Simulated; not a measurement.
## C (Fd-3m, 2 atoms in the cell): optical mode 2 T2g, singlet against strain, fitted and tested on a withheld row

System: C (Fd-3m, 2 atoms in the cell), 2 C in the cell. From the study “C (Fd-3m, 2 atoms in the cell) under biaxial strain in the (111) plane”.

Method: DFT LDA, scalar-relativistic, plane waves, PAW; PAW set soft_1. Settings shared by all rows: cutoff 420 eV. These are harmonic frequencies at zero temperature: anharmonic shifts, linewidths and thermal expansion are left out. The PAW files were made for PBE; the program adapts parts of them to the functional of the run, but their partial waves stay those of PBE, an approximation that was not tested in this session. Only the zone centre was solved, so an instability at another wavevector cannot show here.

Optical modes are counted from below at rest and tracked from member to member by their patterns, and modes that stay within 0.3 cm⁻¹ of each other stand once; labels, where given, are those at rest; the edges not held and the atoms are relaxed in each cell.

Results; the value marked ? is withheld:

| strain (%) | optical mode 2 T2g, singlet (cm⁻¹) |
| --- | --- |
| -4 | 1353.84 |
| -3 | 1344.25 |
| -2 | 1335.96 |
| -1 | 1328.79 |
| 0 | 1322.60 |
| 1 | 1317.27 |
| 2 | ? |
| 3 | 1308.55 |
| 4 | 1304.93 |

Choose a law, fit it, and give the withheld optical mode 2 T2g, singlet (strain = 2 %).

**Law.** A mode that keeps its pattern shifts smoothly with strain, linearly at first; a cubic holds the slope and its change. In symbols, ω = c0 + c1 x + c2 x² + c3 x³, x in %, with optical mode 2 T2g, singlet in cm⁻¹.

**Fit.** Least squares on 8 rows gives c0 = 1322.6, c1 = -5.7385, c2 = 0.42361 and c3 = -0.023461.

| strain (%) | computed | fit | computed − fit |
| --- | --- | --- | --- |
| -4 | 1353.84 | 1353.833 | 0.007 |
| -3 | 1344.25 | 1344.261 | -0.011 |
| -2 | 1335.96 | 1335.959 | 0.001 |
| -1 | 1328.79 | 1328.786 | 0.004 |
| 0 | 1322.60 | 1322.600 | 0.000 |
| 1 | 1317.27 | 1317.262 | 0.008 |
| 3 | 1308.55 | 1308.564 | -0.014 |
| 4 | 1304.93 | 1304.922 | 0.008 |

At zero strain the mode shifts by -5.74 cm⁻¹, or -0.434 %, for each percent of strain.

**Prediction.** At strain = 2 % the law predicts 1312.630 cm⁻¹. The computed value is 1312.60 cm⁻¹, 0.030 below the prediction (under 0.1 % of it). The row lies between fitted rows, so this is an interpolation. The miss is 3.7 times the rms residual of the fit, 0.008.

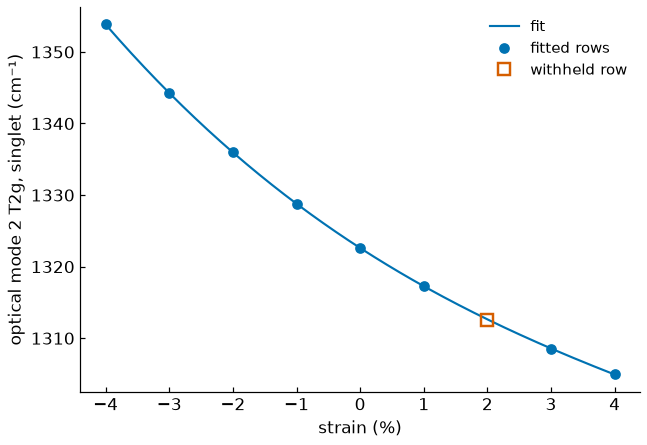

The rows, the fitted law and the withheld row.

Wall times in the study that this comes from, which may hold more runs than are used here (LDA, C, 2 atoms, cutoff 420 eV), all on 4 threads of Arm Neoverse N1, shared host:

| run | k-mesh | runs | wall time |
| --- | --- | --- | --- |
| cell relaxation | 10×10×10 | 1 | 1.1 s |
| cell relaxation | 12×12×12 | 10 | 0.82 to 5 s each |
| DFPT phonons | 12×12×12 | 9 | 9.8 to 13 s each |

[Hosts, paths, dates, database ids (printed as entryN), source tags and the programs' standing remarks are cut or masked in the printed files.]
